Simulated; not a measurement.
# SiC (F-43m): C_i (4-fold void), q = 0, part 2 of 2

Wanted: the geometry of C_i (4-fold void) at charge 0 in SiC (F-43m), and the states that it brings. We take a cell of 54 host atoms with 1 C put in.

Plane-wave PAW DFT, r2SCAN; relaxation and single points of a defect supercell.

So far: The starting structure; Relaxing the atoms, r2SCAN.

**2. Relaxing the atoms, r2SCAN (continued)**

Level of this step: plane-wave PAW DFT, r2SCAN; relaxation of all atoms of a defect supercell.

The steps of the relaxation (22 of 29):

| step | energy less that of the first step (eV) | largest force component (eV/Å) |
| --- | --- | --- |
| 1 | 0.0000 | 2.8746 |
| 2 | -1.7520 | 2.1899 |
| 4 | -2.9084 | 1.1527 |
| 5 | -2.8549 | 1.6068 |
| 6 | -3.2382 | 0.4515 |
| 8 | -3.3930 | 1.8557 |
| 9 | -3.6300 | 1.1641 |
| 10 | -3.8678 | 2.9480 |
| 12 | -4.6420 | 1.4533 |
| 13 | -4.7277 | 1.1563 |
| 14 | -4.8463 | 0.6601 |
| 16 | -4.9461 | 0.1875 |
| 17 | -4.9567 | 0.1689 |
| 18 | -4.9641 | 0.1530 |
| 20 | -4.9908 | 1.0284 |
| 21 | -5.0929 | 0.6136 |
| 22 | -5.2395 | 0.5643 |
| 24 | -5.5199 | 0.9948 |
| 25 | -5.5526 | 0.7309 |
| 26 | -5.5892 | 0.2428 |
| 28 | -5.6022 | 0.1827 |
| 29 | -5.6059 | 0.0161 |

Relaxation steps 5, 20, 28 were tried and not accepted.

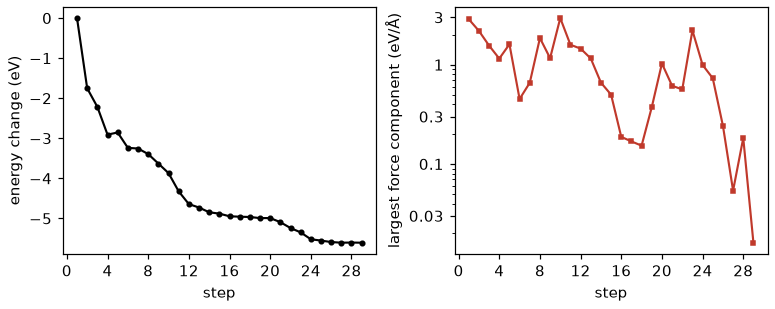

Energy and largest force along the relaxation.

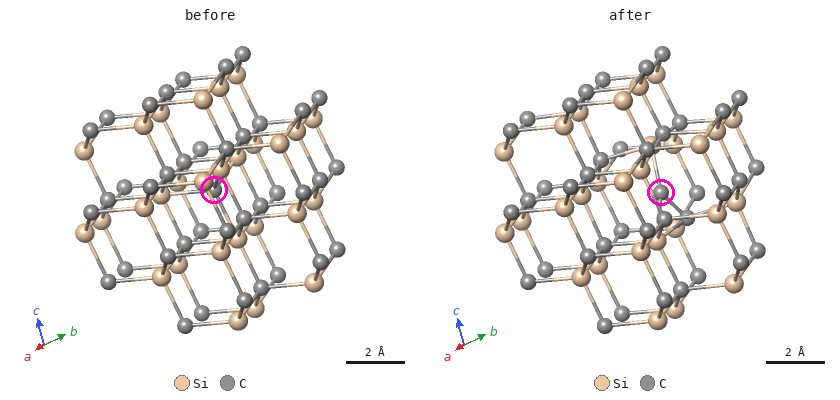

Before and after: the atoms that start within 5 Å of the centre. C55, which moves most, is ringed if it is among them.

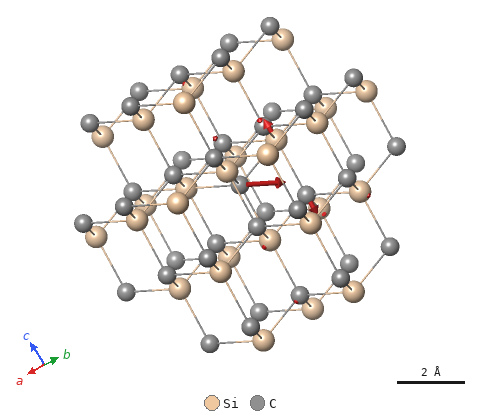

Displacements in the relaxation from the typed sites near the centre, scaled, the mean shift taken out; the longest in the cell stands for 1.26 Å.

The atoms that moved most (Å, from the sites as typed, ahead of the random displacement, the mean shift of all atoms taken out):

| atom | dx | dy | dz | length |
| --- | --- | --- | --- | --- |
| C55 | 0.173 | -1.240 | -0.179 | 1.265 |
| C2 | -0.264 | -0.270 | 0.272 | 0.465 |
| Si3 | 0.251 | 0.279 | -0.256 | 0.454 |
| C16 | 0.000 | 0.099 | -0.101 | 0.141 |
| C4 | 0.098 | 0.096 | -0.001 | 0.137 |
| Si19 | -0.057 | 0.056 | 0.057 | 0.098 |
| Si7 | 0.006 | -0.065 | 0.054 | 0.085 |
| Si1 | -0.052 | -0.063 | -0.004 | 0.082 |

The largest force component ends at 0.0161 eV/Å, within the tolerance of 0.02 eV/Å. The energy fell by 5.61 eV, counted from the randomly displaced start.

Neighbours of C55 at the end:

| atom | distance (Å) |
| --- | --- |
| C2 | 1.362 |
| Si3 | 1.705 |
| Si19 | 1.881 |
| C16 | 2.496 |
| C4 | 2.498 |
| Si1 | 2.633 |
| Si7 | 2.642 |
| C32 | 2.719 |
| C20 | 2.723 |

Among the bonds that opened: C2–Si3 1.89 to 2.81 Å.

Among the atoms that came to bonding distance: C2–C55 1.36 Å (from 2.18).

**3. Levels and charges at this geometry**

This run also reports how far each state near the gap is spread.

q0.point/input.yaml

```yaml
crystal:
  checkpoint: "../q0.relax.run"
  host: checkpoint
basis:
  ecutwfc: 500
  xc_grid: 2
hamiltonian:
  xc: r2scan
kpoints:
  mp_grid: { grid: [2, 2, 2], shift: [0.5, 0.5, 0.5] }
scf:
  occupations: { method: fixed }
  max_iter: 80
output:
  forces: true
  eigenvalues: true
  charged_corrections:
    epsilon: 7.01
    static_epsilon: 10.34
    defect_position: [0.25, 0.916667, 0.25]
  eigenstates: { localisation: true }
  populations: true
  band_densities: [{ bands: [v1, v1] }, { bands: [c1, c1] }]
  write_density: true
  write_potential: true
  volumetric_format: npy
  elf: true
checkpoint:
  read: "../q0.relax.run"
  write: "../q0.point.run"
  compress: false
  write_wavefunctions: false
  write_every: 100000
```

Launch:

```
$ dft run input.yaml --threads 4 --pin off --max-ram 7536MiB --backend cpu --events-out ev --progress --plain --runs-dir out
```

Numbers of over 12 decimals in the logs are rounded to 6 here.

The log of the run:

```text
[...]
crystal.checkpoint: the structure is that of <dir>, a `relax` run, at its step 29: its result, under r2scan at a charge of 0 e; 55 atoms read, 0 with a starting moment; crystal.structure_sha256 for this input is
[...]
Crystal: 55 atoms, lattice volume = 558.130 Å³
Basis set: ecut = 500 eV, 14163 PW (Γ), exchange–correlation on 144×144×144 points (8 copies of the dense FFT grid, shifted against one another)
Bands: 165, of which v1, the nominal top of the filled ones, is band 110 counted from 1 (109 counted from 0)
Symmetry: 1 space group operations
[...]
k-points: 4 of 8 (time reversal used)
[...]
Stability of the state it starts from, as read at its close in the unpolarized treatment: not read negative (Ritz values of 1 − χ₀K, real part plus size of imaginary part, from 0.96 to 1.5, by its mixing steps under no symmetry)
[...]
SCF iter   1: F=—  HF=-24310.623501 eV  |F-HF|=—  |Δ(HF+E_count)|=         —  Δρ=9.29e-7  dr2=2.89e-9  dr2_τ=3.58e-10  ethr=4.16e-12  ⟨swp⟩=3.0  Hψ=1541  notcnv=0
[...]
SCF iter   2: F=-24310.623501 eV  HF=-24310.623501 eV  |F-HF|=1.20e-9  |Δ(HF+E_count)|=   2.06e-9  Δρ=5.76e-7  dr2=1.16e-9  dr2_τ=3.04e-11  ethr=1.32e-12  ⟨swp⟩=7.0  Hψ=2961  notcnv=0
SCF 1 converged in 2 iterations: F = -24310.623501 eV  dr2 = 1.16e-9
[...]
SCF converged after 2 iterations
Free energy (F): -24310.623501 eV
[...]
Internal energy: -24310.623501 eV  (E = F + TS)
E sigma→0 (E₀):  -24310.623501 eV
Fermi energy:    10.976103 eV
[...]
--- Forces (eV/Å), atoms counted from 1 ---
  atom   1  Si     0.00158146    -0.00953096     0.00228007
  atom   2  C     -0.00578916     0.01069914     0.00068868
  atom   3  Si    -0.00376070     0.00252994     0.00691443
  atom   4  C      0.00659150     0.00533302     0.00190010
  [... 11 atoms left out ...]
  atom  16  C     -0.00353603     0.00271808    -0.01198814
  [... 2 atoms left out ...]
  atom  19  Si     0.00081923    -0.00919541    -0.00357344
  atom  20  C      0.00053342     0.00390470    -0.01103368
  atom  21  Si     0.01235578     0.01203291    -0.00174644
  [... 10 atoms left out ...]
  atom  32  C      0.01393900     0.00550820    -0.00140870
  atom  33  Si     0.00240662     0.00903320    -0.01288048
  atom  34  C     -0.00748377    -0.00542247     0.00452824
  [... 20 atoms left out ...]
  atom  55  C      0.00558956    -0.00366455    -0.00108922
  max |Σ_I F_I| component: 4.35e-3 eV/Å
--- Band table (eV) ---
[...]
[... further k-points left out ...]
--- Löwdin populations: 55 sites ---
  site symbol       q [e]
     0     Si      2.8507
     1      C      4.7468
     2     Si      2.8896
     3      C      5.0021
  [... 11 atoms left out ...]
    15      C      5.0036
  [... 2 atoms left out ...]
    18     Si      2.8050
    19      C      5.0251
    20     Si      2.8809
  [... 10 atoms left out ...]
    31      C      5.0239
    32     Si      2.8820
    33      C      5.0177
  [... 20 atoms left out ...]
    54      C      4.3804
  spilling = 0.010769 (of n_electrons = 220.000000)
--- Band densities, each state counted as filled ---
  window                                       electrons  max residual (eV)  cut levels
  bands: [v1, v1]                               2.000000             3.5e-9           0
  bands: [c1, c1]                               2.000000             5.6e-5           0
```

Elapsed: 26 s, on 4 threads of Arm Neoverse V1, shared host; peak memory 2.4 GiB.

States next to the filling edge at the first k-point, on the run's own zero (eigenstates.tsv). The participation number counts the atoms that a state is spread over, of 55; bands count from 0.

| spin | band | energy (eV) | occupation | participation | largest share on | share |
| --- | --- | --- | --- | --- | --- | --- |
| both | 104 | 8.734 | 2.00 | 40.3 | C4 | 0.05 |
| both | 105 | 8.814 | 2.00 | 42.5 | C50 | 0.04 |
| both | 106 | 8.895 | 2.00 | 32.8 | C4 | 0.07 |
| both | 107 | 9.319 | 2.00 | 39.4 | C36 | 0.04 |
| both | 108 | 9.376 | 2.00 | 40.0 | C24 | 0.04 |
| both | 109 | 10.303 | 2.00 | 8.7 | C55 | 0.22 |
| both | 110 | 11.557 | 0.00 | 5.0 | C55 | 0.42 |
| both | 111 | 12.228 | 0.00 | 45.5 | Si3 | 0.06 |
| both | 112 | 12.397 | 0.00 | 49.6 | Si7 | 0.03 |
| both | 113 | 12.596 | 0.00 | 48.7 | Si29 | 0.03 |
| both | 114 | 13.034 | 0.00 | 49.8 | Si3 | 0.04 |

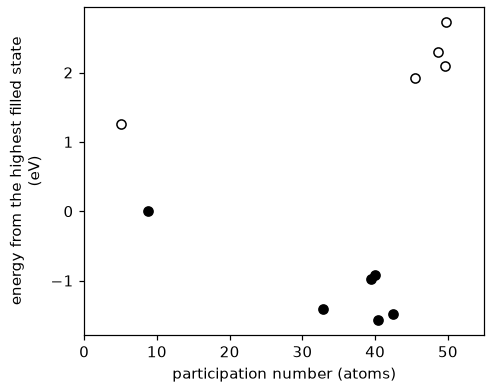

States next to the filling edge at the first k-point: energy against spread. Filled marks are occupied, open marks empty.

Under r2SCAN at the first k-point of a 2×2×2 shifted mesh, the highest filled state is spread over 9 of 55 atoms, and the lowest empty one, 1.25 eV above it, is spread over 5 of 55 atoms.

Löwdin populations of the atoms near the centre, and their excess over far atoms of the same element, which can also hold differences between inequivalent host sites (the log counts sites from 0):

| atom | distance from the centre (Å) | electrons | excess |
| --- | --- | --- | --- |
| C55 | 1.26 | 4.380 | -0.646 |
| Si33 | 1.88 | 2.882 | -0.011 |
| Si21 | 1.88 | 2.881 | -0.012 |
| Si19 | 1.92 | 2.805 | -0.088 |
| Si3 | 2.07 | 2.890 | -0.004 |
| C34 | 2.18 | 5.018 | -0.008 |
| C32 | 2.22 | 5.024 | -0.002 |
| C20 | 2.23 | 5.025 | -0.001 |

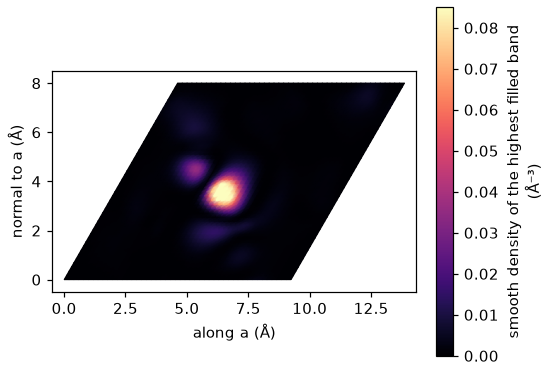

Smooth density of the highest filled band in the ac plane at fractional y = 0.917, through the centre.

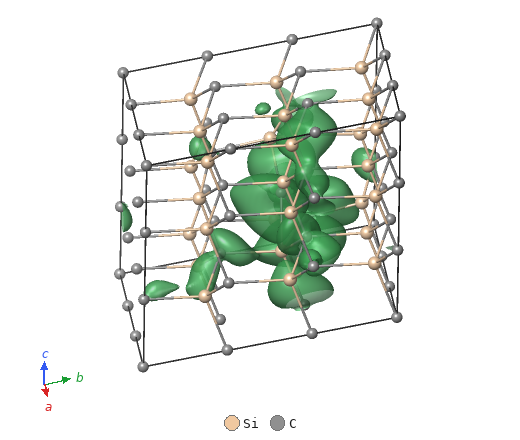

Surface of smooth density of the highest filled band = 0.0097 Å⁻³, which holds about 70 % of the integral of its size. Bonds to atoms that aren't drawn are left out.

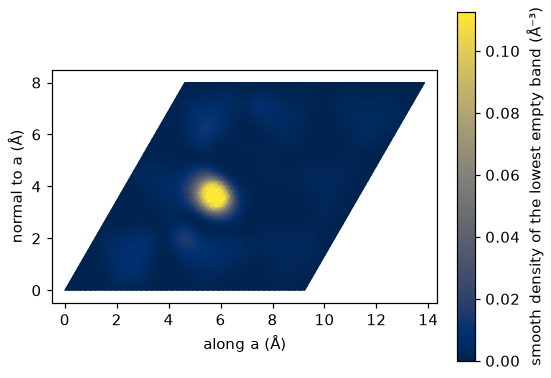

Smooth density of the lowest empty band in the ac plane at fractional y = 0.917, through the centre.

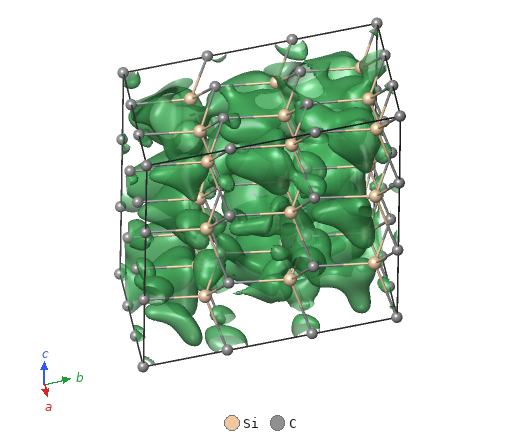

Surface of smooth density of the lowest empty band = 0.0033 Å⁻³, which holds about 70 % of the integral of its size. Bonds to atoms that aren't drawn are left out.

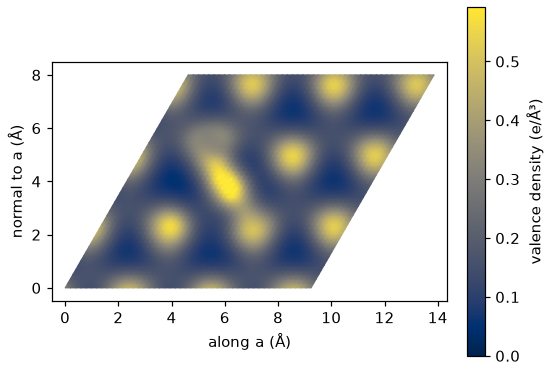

Valence density in the ac plane at fractional y = 0.917, through the centre. It is the smooth field of the valence electrons, not physical close to the nuclei.

From the caveats of place-levels on the r2SCAN run of this state at a 2×2×2 shifted mesh, each cut to its opening words:

- charge 0: its alignment with the host at atomic sites is doubtful: the mean over the far sites moves by +0.0817 eV from their farther parts to their nearer, more than [...]

**4. Results**

| Property | Result |
| --- | --- |
| charge | 0 |
| total moment | none, the run has no spin polarisation |
| energy gained in the first finished relaxation of this state as set up | 5.61 eV, from the start as set up |
| largest displacement from the places given at the start | 1.26 Å |
| neighbours of C55 | C 1.36, Si 1.70, Si 1.88, C 2.50, C 2.50, Si 2.63, Si 2.64 Å |
| highest filled state at the first k-point | spread over 9 of 55 atoms |
| lowest empty state at the first k-point | 1.25 eV above it, spread over 5 of 55 atoms |

In words: At charge 0 the cell relaxes by 5.61 eV from its start (a figure that depends in part on that start) in its first finished relaxation; after the last one (r2SCAN) atoms stand up to 1.26 Å from the places given at the start; at the first k-point the highest filled state is spread over 9 of 55 atoms and the lowest empty one lies 1.25 eV above it. place-levels (r2SCAN) holds charge 0 at 0 μB, and puts (0/−2) at 1.71 eV (with band filling) above the valence top, with a gap of 1.71 eV. The energy fell by 5.606 eV from the randomly displaced start; against the sites as typed, C55 ends farthest off, by 1.26 Å, once the mean shift is taken out. C55 ends 1.26 Å from where it was put, so the defect's name tells the start alone. What this leaves open: r2SCAN makes the gap too small and tends to spread out bound carriers.

[Logs are printed without paths, hosts, clocks, repeated set-up lines and the standing remarks that a program may print on its own settings, such as how far it seeks lower states.]

[Hosts, paths, dates, database ids (printed as entryN), source tags and the programs' standing remarks are cut or masked in the printed files.]

[A defect's name tells the site on which it was built; relaxed atoms can leave that site.]

[For some hosts the program warned that the k-mesh of the response run may be too coarse for force constants and the static dielectric constant; such warnings are not shown here.]
